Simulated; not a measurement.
# CuCl (Nantokite): the PBE gap against the k mesh of the density

Aim: see how gap, energy and time of CuCl (Nantokite) follow the k mesh of the density.

Method: DFT, PBE, plane waves, PAW; PAW set soft_1.

The database entry behind the starting cell differs from later determinations by our own check (0.1 to 0.3 % short, probably kX units), so it need not match the best structure at ambient conditions.

**1. The structure**

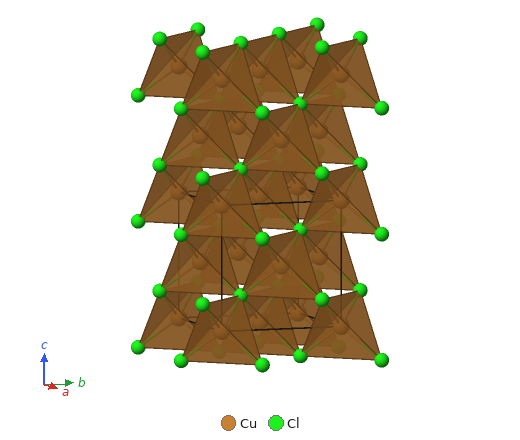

The starting structure, seen slightly off an axis (copper orange, chlorine green). 1×1×2 cells are drawn. This picture shows the conventional cell, with its axes. Some periodic images of atoms are drawn too.

The cell and positions come from the Crystallography Open Database and are kept as given unless a step says otherwise.

**2. k mesh of the density: 2×2×2**

File input.yaml:

```yaml
crystal:
  lattice:
    - [0.0, 2.70285, 2.70285]
    - [2.70285, 0.0, 2.70285]
    - [2.70285, 2.70285, 0.0]
  atoms:
    - { symbol: Cu, position: [0.0, 0.0, 0.0] }
    - { symbol: Cl, position: [0.25, 0.25, 0.25] }
kpoints:
  mp_grid: { grid: [2, 2, 2] }
  band_path:
    path:
      - [0.0, 0.0, 0.0]
      - [-0.5, -0.5, 0.0]
      - [-0.375, -0.375, 0.25]
      - [-0.375, 0.0, 0.375]
      - [0.0, 0.0, 0.5]
      - [-0.5, -0.25, 0.25]
    npoints: 1
hamiltonian:
  xc: pbe
  pseudopotentials: { kind: paw, paw: { folder: soft_1 } }
scf:
  occupations: { method: fixed }
  n_extra_bands: 4
output:
  eigenvalues: true
  write_density: true
  write_potential: true
  elf: true
  volumetric_format: npy
```

Started as:

```sh
$ dft run input.yaml --threads 3 --pin off --max-ram 92160MiB --backend cuda --events-out ev --progress --plain --runs-dir out --devices 1 --max-vram 13GiB
```

Numbers of over 12 decimals in the logs are rounded to 6 here.

The program printed:

```text
scf.n_extra_bands = 4 over 13 filled bands (N_el = 26.0): the run solves 17 bands
GPUs: using 1 of 1 available (devices: 1).
Engine: dft, x86_64-unknown-linux-gnu
Pseudopotentials: kind: paw
Pseudopotential: Cu, paw, valence charge 19, recommended cutoff 420 eV (normal), soft_1/Cu.paw
Pseudopotential: Cl, paw, valence charge 7, recommended cutoff 420 eV (normal), soft_1/Cl.paw
Functional definition: PBE
  parameter kappa = 0.804
  parameter beta = 0.066725
  exchange = pbe_x(kappa = kappa, mu = beta*pi^2/3)
  correlation = pbe_c(beta = beta)
device memory: the entry about to start is reckoned to put 1.3 GiB on a device that reports 40.5 GiB free (of which the cap on the GPU budget leaves the run 13.0 GiB)
GPU FFT provider: cuFFT
GPU libraries: cuBLAS 13.8.2, cuFFT 12.4.0, cuSOLVER 12.3.4
Crystal: 2 atoms, lattice volume = 39.491 Å³
Basis set: ecut = 420 eV, 749 PW (Γ)
Bands: 17, of which v1, the nominal top of the filled ones, is band 13 counted from 1 (12 counted from 0)
Symmetry: 24 space group operations
Space group: F-43m (ITA 216), of the structure as read, at distance tolerance 3.4e-5 Å
k-points: 3 of 8
Non-local potential: Cu, projectors of the file, l = 0: 3, l = 1: 2, l = 2: 3, l = 3: 1
Non-local potential: Cl, projectors of the file, l = 0: 2, l = 1: 2, l = 2: 1
PAW form: soft (Blöchl's): semilocal exchange-correlation on the pseudo side does not see the compensation charge
PAW one-centre angular grid: Cu, 590 points (default); XC on 64 Gauss nodes
PAW one-centre angular grid: Cl, 110 points (default); XC on 64 Gauss nodes
Initial density: superposition of atomic densities (chi_scale 0.1, normalization cell, long waves kept (reshape's long-wave potential 0.00 eV rms))
Initial wavefunctions: pseudopotential atomic-orbital guess
GPU buffer pool allocated for 19683 grid points (all kernels)
GPU transforms: local potential and band sums: pruned to the plane-wave sphere, on 25×25×25
Functional: x = pbe(κ = 0.804, μ = 0.219515), c = pbe(β = 0.066725)
SCF iter   1: F=—  HF=-7705.650485 eV  |F-HF|=—  |Δ(HF+E_count)|=         —  Δρ=9.74e-2  dr2=2.91e0  ethr=3.10e-3  ⟨swp⟩=4.7  Hψ=223  notcnv=0  defer=4
preconditioner: auto → none  [insulator: Δε(μ)=1.816 eV  Ē_g=11.523 eV  n_scr=14 (ndim 8)  ℏωp=25.1 eV  f_vac=0.098  ε∞_Penn≈5.7]
SCF iter   2: F=—  HF=-7706.311624 eV  |F-HF|=—  |Δ(HF+E_count)|=   6.61e-1  Δρ=1.98e-1  dr2=9.29e0  ethr=3.10e-3  ⟨swp⟩=3.7  Hψ=140  notcnv=0  defer=5  recentre
SCF iter   3: F=—  HF=-7705.015685 eV  |F-HF|=—  |Δ(HF+E_count)|=    1.30e0  Δρ=3.35e-2  dr2=3.81e-1  ethr=3.10e-3  ⟨swp⟩=2.7  Hψ=127  notcnv=0  defer=6
SCF iter   4: F=—  HF=-7704.955105 eV  |F-HF|=—  |Δ(HF+E_count)|=   6.06e-2  Δρ=1.49e-2  dr2=3.71e-2  ethr=1.47e-3  ⟨swp⟩=2.3  Hψ=99  notcnv=0  defer=2
SCF iter   5: F=—  HF=-7704.969503 eV  |F-HF|=—  |Δ(HF+E_count)|=   1.44e-2  Δρ=1.32e-2  dr2=4.07e-2  ethr=1.43e-4  ⟨swp⟩=2.3  Hψ=93  notcnv=0  defer=4
SCF iter   6: F=—  HF=-7704.964081 eV  |F-HF|=—  |Δ(HF+E_count)|=   5.42e-3  Δρ=4.90e-3  dr2=6.13e-3  ethr=1.43e-4  ⟨swp⟩=2.3  Hψ=69  notcnv=0  defer=4
SCF iter   7: F=—  HF=-7704.963119 eV  |F-HF|=—  |Δ(HF+E_count)|=   9.62e-4  Δρ=3.94e-4  dr2=3.78e-5  ethr=2.36e-5  ⟨swp⟩=2.0  Hψ=74  notcnv=0  defer=4
SCF iter   8: F=—  HF=-7704.963120 eV  |F-HF|=—  |Δ(HF+E_count)|=   4.20e-7  Δρ=2.38e-5  dr2=1.80e-7  ethr=1.45e-7  ⟨swp⟩=2.3  Hψ=81  notcnv=0
SCF iter   9: F=—  HF=-7704.963120 eV  |F-HF|=—  |Δ(HF+E_count)|=   5.21e-8  Δρ=4.73e-5  dr2=6.10e-7  ethr=3.85e-10  ⟨swp⟩=5.3  Hψ=242  notcnv=0
SCF iter  10: F=-7704.963120 eV  HF=-7704.963120 eV  |F-HF|=5.47e-10  |Δ(HF+E_count)|=   9.72e-8  Δρ=1.19e-6  dr2=4.68e-10  ethr=3.85e-10  ⟨swp⟩=1.0  Hψ=132  notcnv=0
SCF 1 converged in 10 iterations: F = -7704.963120 eV  dr2 = 4.68e-10
[...]
device memory: the entry about to start is reckoned to put 0.7 GiB on a device that reports 40.1 GiB free (of which the cap on the GPU budget leaves the run 13.0 GiB)
NSCF: frozen V_eff on 6 k-points
SCF converged after 10 iterations
Free energy (F): -7704.963120 eV
Harris-Foulkes:  -7704.963120 eV  (|F-HF|=5.47e-10)
Internal energy: -7704.963120 eV  (E = F + TS)
E sigma→0 (E₀):  -7704.963120 eV
Fermi energy:    7.283641 eV
--- Per-component energies (eV) ---
  E_band       = -520.575003
  E_kinetic    = 413.989519
  E_local      = -6313.077512  (includes V_loc(G=0)·N_el)
  E_nonlocal   = 937.813014
  E_hartree    = 2702.971850
  E_xc         = -174.135493
  E_vxc        = -202.538729  (∫ρ·V_xc dr)
  E_paw        = -2484.725787  (= ΣΔE_a)
  E_vpaw       = -762.705267  (= ΣTr[D̂ρ^β])
  E_aug_tail   = 0.001129  (compensation charges beyond the density's cutoff)
  E_ewald      = -2787.799838
  E_smearing   = -0.000000  (= −TS)
  E_closure    = 0.000000  (closes the sum)
  Σ components = -7704.963120   (vs F -7704.963120, Δ=0.00e0)
--- Band table (eV) ---
  k-point 0: bands = [... 9 lower, 5.7024, 7.2836, 7.2836, 7.2836, 7.9155, 14.0062, 14.0062, 14.0062]
  k-point 1: bands = [... 9 lower, 5.7744, 5.8359, 6.6919, 6.6919, 10.2462, 14.2389, 14.4363, 14.4363]
  k-point 2: bands = [... 9 lower, 5.8267, 5.8860, 6.1082, 6.1082, 10.7569, 11.7940, 16.2293, 18.3437]
```

The job ended after 5.5 s (1 × NVIDIA H100 80GB HBM3 (shared by 6 runs) with 3 threads of AMD EPYC 7R13 (Zen 3), shared host; peak memory 0.89 GiB).

The column dr2 measures how far the density is from self-consistency, as an energy; F and HF (Harris–Foulkes) agree once it is small.

Numbers from this step:

```yaml
gap: 0.6319 eV
valence_top_at: Γ
conduction_bottom_at: Γ
least_direct_gap: 0.6319 eV
```

The gap is direct, at Γ.

**3. k mesh of the density: 4×4×4**

input.yaml: that of step 2 with these lines changed.

```diff
@@ -9,3 +9,3 @@
 kpoints:
-  mp_grid: { grid: [2, 2, 2] }
+  mp_grid: { grid: [4, 4, 4] }
   band_path:
@@ -27,5 +27 @@
   eigenvalues: true
-  write_density: true
-  write_potential: true
-  elf: true
-  volumetric_format: npy
```

The program printed:

```text
[...]
GPUs: using 1 of 1 available (devices: 1).
[...]
GPU FFT provider: cuFFT
GPU libraries: cuBLAS 13.8.2, cuFFT 12.4.0, cuSOLVER 12.3.4
Crystal: 2 atoms, lattice volume = 39.491 Å³
Basis set: ecut = 420 eV, 749 PW (Γ)
Bands: 17, of which v1, the nominal top of the filled ones, is band 13 counted from 1 (12 counted from 0)
Symmetry: 24 space group operations
[...]
E sigma→0 (E₀):  -7705.424478 eV
Fermi energy:    7.305729 eV
[...]
--- Band table (eV; the first three rows and the last of 8) ---
  k-point 0: bands = [... 9 lower, 5.8076, 7.3057, 7.3057, 7.3057, 7.8418, 13.9456, 13.9456, 13.9456]
  k-point 1: bands = [... 9 lower, 5.7994, 6.4631, 7.0485, 7.0485, 9.5018, 13.3109, 14.4479, 14.4479]
  k-point 2: bands = [... 9 lower, 5.8800, 5.9350, 6.7389, 6.7389, 10.1842, 14.1113, 14.3788, 14.3788]
  k-point 7: bands = [... 9 lower, 5.7157, 5.9832, 6.1833, 6.5155, 12.3384, 12.5049, 14.6935, 15.0740]
[key lines of the parts left out:]
SCF converged after 10 iterations
Free energy (F): -7705.424478 eV
```

Wall time 8.4 s (1 × NVIDIA H100 80GB HBM3 (shared by 6 runs) with 3 threads); peak memory 0.87 GiB; 2.9 s of CPU time.

Numbers from this step:

```yaml
gap: 0.5360 eV
valence_top_at: Γ
conduction_bottom_at: Γ
least_direct_gap: 0.5360 eV
```

The gap is 0.536 eV, −0.096 eV from the run before at this level.

**4. k mesh of the density: 8×8×8 (the default)**

input.yaml, the sections that differ from step 3:

```yaml
kpoints:
  mp_grid: { grid: [8, 8, 8] }
  band_path:
    path:
      - [[0.0, 0.0, 0.0], [-0.5, -0.5, 0.0], [-0.375, -0.375, 0.25]]
      - [[-0.375, 0.0, 0.375], [0.0, 0.0, 0.0], [0.0, 0.0, 0.5], [-0.5, -0.25, 0.25], [-0.5, -0.5, 0.0]]
    npoints: 10
scf:
  occupations: { method: fermi_dirac, width: 0.02 }
  n_extra_bands: 4
output:
  eigenvalues: true
  write_density: true
  write_potential: true
  elf: true
  volumetric_format: npy
# crystal, hamiltonian: as in step 3
```

The program printed:

```text
[...]
GPUs: using 1 of 1 available (devices: 1).
[...]
GPU FFT provider: cuFFT
GPU libraries: cuBLAS 13.8.2, cuFFT 12.4.0, cuSOLVER 12.3.4
Crystal: 2 atoms, lattice volume = 39.491 Å³
Basis set: ecut = 420 eV, 749 PW (Γ)
Bands: 17, of which v1, the nominal top of the filled ones, is band 13 counted from 1 (12 counted from 0)
Symmetry: 24 space group operations
[...]
E sigma→0 (E₀):  -7705.438248 eV
Fermi energy:    7.576662 eV
[...]
--- Band table (eV; the first three rows and the last of 29) ---
  k-point 0: bands = [... 9 lower, 5.7970, 7.2934, 7.2934, 7.2934, 7.8351, 13.9404, 13.9404, 13.9404]
  k-point 1: bands = [... 9 lower, 5.7880, 6.9217, 7.2202, 7.2202, 8.4989, 13.6083, 14.1394, 14.1394]
  k-point 2: bands = [... 9 lower, 5.7887, 6.4517, 7.0365, 7.0365, 9.4948, 13.3035, 14.4425, 14.4425]
  k-point 28: bands = [... 9 lower, 5.7048, 5.9724, 6.1718, 6.5042, 12.3308, 12.4976, 14.6883, 15.0641]
[key lines of the parts left out:]
SCF converged after 10 iterations
Free energy (F): -7705.438248 eV
```

Run time: 5.5 s. Hardware: 1 × NVIDIA H100 80GB HBM3 (shared by 6 runs) with 3 threads; peak memory 0.9 GiB; 3 s of CPU time.

Numbers from this step:

```yaml
gap: 0.5417 eV
valence_top_at: Γ
conduction_bottom_at: Γ
least_direct_gap: 0.5417 eV
```

The gap is 0.542 eV, +0.006 eV from the run before at this level.

**5. k mesh of the density: 10×10×10**

input.yaml, the sections that differ from step 4:

```yaml
kpoints:
  mp_grid: { grid: [10, 10, 10] }
  band_path:
    path:
      - [0.0, 0.0, 0.0]
      - [-0.5, -0.5, 0.0]
      - [-0.375, -0.375, 0.25]
      - [-0.375, 0.0, 0.375]
      - [0.0, 0.0, 0.5]
      - [-0.5, -0.25, 0.25]
    npoints: 1
scf:
  occupations: { method: fixed }
  n_extra_bands: 4
output:
  eigenvalues: true
# crystal, hamiltonian: as in step 4
```

The program printed:

```text
[...]
GPUs: using 1 of 1 available (devices: 1).
[...]
GPU FFT provider: cuFFT
GPU libraries: cuBLAS 13.8.2, cuFFT 12.4.0, cuSOLVER 12.3.4
Crystal: 2 atoms, lattice volume = 39.491 Å³
Basis set: ecut = 420 eV, 749 PW (Γ)
Bands: 17, of which v1, the nominal top of the filled ones, is band 13 counted from 1 (12 counted from 0)
Symmetry: 24 space group operations
[...]
E sigma→0 (E₀):  -7705.438331 eV
Fermi energy:    7.292765 eV
[...]
--- Band table (eV; the first three rows and the last of 47) ---
  k-point 0: bands = [... 9 lower, 5.7963, 7.2928, 7.2928, 7.2928, 7.8349, 13.9402, 13.9402, 13.9402]
  k-point 1: bands = [... 9 lower, 5.7899, 7.0155, 7.2451, 7.2451, 8.3074, 13.7074, 14.0738, 14.0738]
  k-point 2: bands = [... 9 lower, 5.7835, 6.6360, 7.1179, 7.1179, 9.1136, 13.3574, 14.3467, 14.3467]
  k-point 46: bands = [... 9 lower, 5.7155, 5.9715, 6.1723, 6.4833, 12.0705, 12.4045, 15.0596, 15.1747]
[key lines of the parts left out:]
SCF converged after 9 iterations
Free energy (F): -7705.438331 eV
```

The job ended after 11 s (1 × NVIDIA H100 80GB HBM3 (shared by 6 runs) with 3 threads; peak memory 0.88 GiB).

Numbers from this step:

| Quantity | Value |
| --- | --- |
| gap | 0.5421 eV |
| valence top at | Γ |
| conduction bottom at | Γ |
| least direct gap | 0.5421 eV |

The gap is 0.542 eV, as in the run before at this level.

**6. The series**

Differences are against the last row; a negative gap means that bands overlap, and a run with a band path holds that path's time. Times are wall times on 1 × NVIDIA H100 80GB HBM3 (shared by 6 runs) with 3 threads of AMD EPYC 7R13 (Zen 3), shared host, good to a factor of about two.

| k mesh of the density | gap (eV) | direct gap (eV) | gap error (eV) | energy error (meV/atom) | irreducible k | time |
| --- | --- | --- | --- | --- | --- | --- |
| 2×2×2 | 0.632 | 0.632 | +0.090 | +237.6 | 3 | 5.5 s |
| 4×4×4 | 0.536 | 0.536 | −0.006 | +6.9 | 8 | 8.4 s |
| 8×8×8 | 0.542 | 0.542 | −0.0004 | +0.0 | 29 | 5.5 s |
| 10×10×10 | 0.542 | 0.542 | +0.000 | +0.0 | 47 | 11 s |

**7. Results**

```yaml
2x2x2: 0.632 eV
4x4x4: 0.536 eV
8x8x8: 0.542 eV
10x10x10: 0.542 eV
```

**Reading.** The gap holds to 0.02 eV from 4×4×4 on. At 2×2×2 the gap is off by +0.090 eV and the energy by +238 meV/atom. The gap is read over the mesh and added points near the edges, so meshes differ mainly through the density and, for a hybrid, the exchange operator. The runs have no spin polarisation. For a closed low-spin shell that is the natural state; where a d or f shell is open it is a constraint, and the gap is then not the crystal's own.

[Paths, hosts, dates, memory and timing lines, banners, echoed tables and standing remarks are left out of the program output.]

[Logs are printed without paths, hosts, clocks, repeated set-up lines and the standing remarks that a program may print on its own settings, such as how far it seeks lower states.]

[Runs of the session that timed out or met a known fault of the program may be left out.]

[Cells called generated may have been cut or substituted from an entry of the Crystallography Open Database or the Materials Project.]

[Hosts, paths, dates, database ids (printed as entryN), source tags and the programs' standing remarks are cut or masked in the printed files.]
